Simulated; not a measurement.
# H_i (antibonding, by C) in SiC (P6_3mc): charge-transition levels and formation energies, part 2 of 2

Wanted: the transition levels of a hydrogen interstitial in SiC (P6_3mc), from a cell of 108 host atoms with 1 H put in.

Place-levels on r2SCAN runs: charge-transition levels and formation energies with image-charge correction and potential alignment at the atomic sites; PAW set soft_1.

So far: Set-up; The runs of each charge state; Placing the levels, r2SCAN.

**3. Placing the levels, r2SCAN (continued)**

Levels between the charges placed, in eV above the valence top:

```
        gap (eV)  (+1/0)  (0/−1)
r2SCAN      2.37    2.43    2.17
```

Corrections by state:

```
charge  moment (μB)  image terms and alignment (eV)  band filling (eV)                                  ε used  over the lowest of its charge, as the program ranks them, band filling apart (eV)
    +1          0.0                           0.193                  -  principal values (10.43, 10.43, 10.95)                                                                              0.000
     0          1.0                           0.000             -0.039                                       -                                                                              0.000
    −1          0.0                           0.076                  -  principal values (10.43, 10.43, 10.95)                                                                              0.000
    −1          2.0                           0.058                  -  principal values (10.43, 10.43, 10.95)                                                                              0.089
```

The charged structures listed were also run neutral, and place-levels reads from each pair, by the potential or the spins, how wide the charge is by which they differ; that can be the carrier of either run.

```
charge  rms radius (Å)  spread where it is widest against the cell (Å)  wide from (Å)  reading
    +1             6.2                                            3.51           1.36     wide
    −1             2.8                                            1.60           1.36     wide
```

The neutral runs of these pairs need not share the spin of the lowest neutral state, and very wide values only mean spread over the cell.

From the program's caveats on the states, each cut to its opening words:

- charge +1, −1 (2 μB): how wide its charge is, is not read beside other atoms or cores, and a band state would take no correction
- charge 0 (1 μB): a band-filling correction moves a carrier to the host's band edge, which changes its energy by -0.039 eV
- charge 0 (1 μB): its sublattices stand up to 0.0245 Å off the host's, which by the two runs' forces adds about +0.02 eV to its energy against the host's, and moves the band [...]
- charge 0 (1 μB), −1 (2 μB): flagged: stability check not made
- charge −1: it parts from the run at its places by a charge that spreads by about 1.6 Å along one vector (1.4 Å or more is wide), by its potential at epsilon [7.09, 7.09, [...]
- charge −1: its alignment with the host at atomic sites is doubtful: the mean over the far sites moves by -0.0602 eV from their farther parts to their nearer, more than [...]
- charge −1 (2 μB): its alignment with the host at atomic sites is doubtful: the mean over the far sites moves by -0.1292 eV from their farther parts to their nearer, more than [...]
- charge −1 (2 μB): its sublattices stand up to 0.0110 Å off the host's, which by the two runs' forces adds about +0.01 eV to its energy against the host's, and moves the band [...]
- charge −1 (2 μB): its moments are held at its close (magnetization.spin_locking), by a field of 0.995 eV a Bohr magneton, and its energy and levels are of the state that this [...]

Chemical potentials of the elements' reference phases, run alike. Formation energy by charge state (elemental references; gap 2.37 eV):

| charge | at valence top (eV) | at conduction bottom (eV) | correction included (eV) |
| --- | --- | --- | --- |
| +1 | 1.28 | 3.65 | 0.19 |
| 0 | 3.71 | 3.71 | -0.04 |
| −1 | 5.88 | 3.52 | 0.08 |

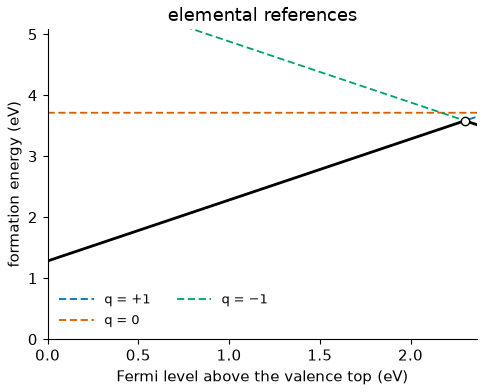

Formation energy against Fermi level; the thick line follows the lowest charge state and circles mark the transition levels.

**4. The same at the relaxations' own k-points**

The relaxations' own energies give the levels at their sampling, for comparison.

levels.relax_mesh.yaml

```yaml
host:
  run: host.relax.run
states: [qm1.relax.run, q0_M1.relax.run, qp1.relax.run, qm1_M2.relax.run]
chemical_potentials:
  H:
    energy: -15.945394
    dataset: "<sha256 of the dataset>"
```

On the command line:

```
dft place-levels levels.relax_mesh.yaml -- --threads 4 --pin off --max-ram 15073MiB
```

The log of the run:

```text
[...]
formation energy of charge +1: +1.249 eV with the Fermi level at the valence edge
formation energy of charge 0: +3.710 eV with the Fermi level at the valence edge
formation energy of charge -1: +5.973 eV with the Fermi level at the valence edge
  edges by r2scan, gap 2.376 eV; the host is sampled to repeats of 15.76 Å
[... the lines on each state left out ...]
```

The job ended after 0.13 s (4 threads of Arm Neoverse V2, shared host).

Levels between neighbouring charges, in eV above the valence top:

```
                        gap (eV)  (+1/0)  (0/−1)
one point at (¼, ¼, ¼)      2.38    2.46    2.26
  a 2×2×2 shifted mesh      2.37    2.43    2.17
```

Going from one point at (¼, ¼, ¼) to a 2×2×2 shifted mesh moves formation energies against the elements by up to 0.09 eV; band-filling terms, which differ between samplings, are in these energies.

**5. Results**

```yaml
gap_of_the_host: 2.37 eV (r2SCAN)
level_plus_1_over_0: 2.43 eV above the valence top, past the conduction bottom, not a change between lowest states (2.47 eV above the valence top without the band-filling term)
level_0_minus_1: 2.17 eV above the valence top, not a change between lowest states (2.13 eV above the valence top without the band-filling term)
level_plus_1_minus_1: 2.30 eV above the valence top
lowest_of_the_charges_placed_just_above_the_valence_top_0p02_ev: +1
lowest_of_the_charges_placed_just_below_the_conduction_bottom_0p02_ev: −1
lowest_formation_energy_at_mid_gap_of_the_charges_run_elemental_references: 2.47 eV
standing_of_these_levels: doubtful, see below
```

**Reading.** Of the charges placed (−1, 0 and +1), the lowest changes at 2.30 eV (+1/−1) above the valence top, in a gap of 2.37 eV. A neutral run at a charged structure lies 0.53 eV below the neutral state placed. Unless it holds a band carrier, charge 0 isn't at its lowest here, and with that energy the steps would read (+1/0) 1.90 eV and (0/−1) 2.70 eV, which can change which charges are lowest. (+1/−1) passes over charge 0, which lies 0.13 eV above the two there; a lower structure or spin state of it, if missed, would change that. Charges above +1 and below −1 were not placed, so these runs say nothing of levels that involve them. States placed: +1 at 0 μB; 0 at 1 μB; −1 at 0 μB and 2 μB. Other spin states or structures, where not listed, weren't placed. The program finds carriers beyond a band edge of the host and adds a band-filling term at charge 0 (-0.04 eV); steps to such a charge show no bound level, and a defect level inside a band would be read the same way. At charge −1 the atom put in ends up to 1.7 Å from its starting place, so the name tells the start alone and the levels can join different sites. H is taken at its element; compounds, which aren't counted here, bound the chemical potentials and would shift these formation energies. Going from one point at (¼, ¼, ¼) to a 2×2×2 shifted mesh moves formation energies against the elements by up to 0.09 eV; band-filling terms, which differ between samplings, are in these energies. The program doubts the alignment of potentials for at least one state, a sign that the cell is small. Limits: r2SCAN makes the gap too small and tends to spread out bound carriers; force components of up to 0.18 eV/Å remain in a run at the final settings.

[Logs are printed without paths, hosts, clocks, repeated set-up lines and the standing remarks that a program may print on its own settings, such as how far it seeks lower states.]

[Hosts, paths, dates, database ids (printed as entryN), source tags and the programs' standing remarks are cut or masked in the printed files.]

[Where a table of states has a column of steps, it counts the stored structures, which are thinned; the runs took as many ionic steps or more.]

[A defect's name tells the site on which it was built; relaxed atoms can leave that site.]

[For some hosts the program warned that the k-mesh of the response run may be too coarse for force constants and the static dielectric constant; such warnings are not shown here.]
